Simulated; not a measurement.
# Real and imaginary parts of ε for MoSe₂

MoSe₂ in the hexagonal space group P6₃/mmc, with a = 3.288 Å and c = 12.900 Å. The run used PBEsol and spin–orbit coupling, from independent transitions between the bands, on a mesh of 9 × 9 × 2 k-points with the bands interpolated in between, with Gaussian lines of 0.17 eV full width.

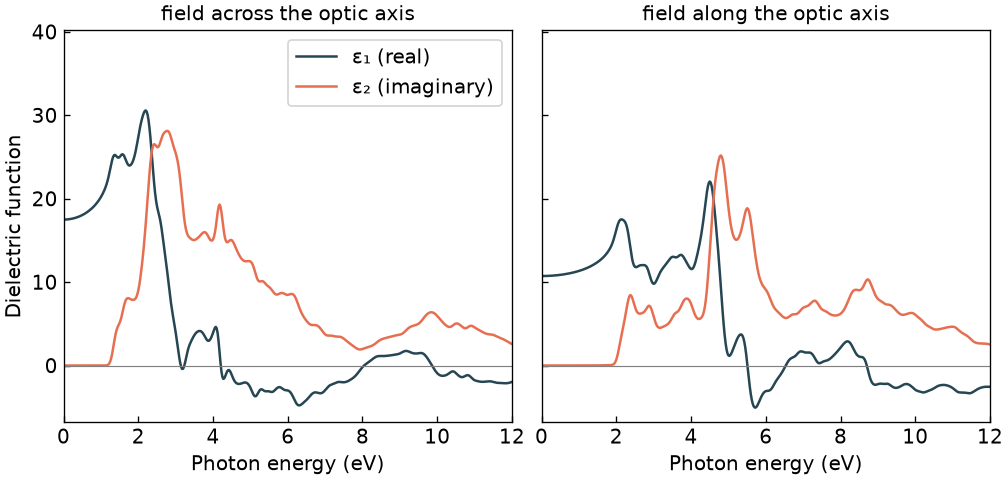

With the ions held still, the dielectric constant at zero frequency is 17.49 with the field across the optic axis; its root, 4.18, is the refractive index between the lattice vibrations and the gap. ε₂ is largest at 2.8 eV, where it reaches 28.1, with further clear peaks at 4.2 and 9.8 eV. ε₁ first turns negative at 3.1 eV. With the field along the optic axis, ε₁ starts from 10.73 (an index of 3.28). ε₂ is largest at 4.8 eV, where it reaches 25.2, with further clear peaks at 2.4, 5.5 and 8.7 eV. ε₁ first turns negative at 5.5 eV. The smallest vertical gap is 1.32 eV.

Local fields are left out. The smallest gap of all, 0.85 eV, is indirect; the weak absorption that sets in there needs phonons and is missing here. PBEsol as a rule gives too small gaps, so direct absorption probably starts at a higher energy in the real crystal.

Values given without a source come from calculations.

Cost of the run (SCF, optical response and bands, PBEsol, spin-orbit, MoSe2, 6 atoms, k-mesh 8×8×2, cutoff 420 eV, dense mesh 9×9×2): 56 min of wall time on 4 threads of Intel Xeon at 2.50GHz (Skylake/Cascade Lake), shared host.
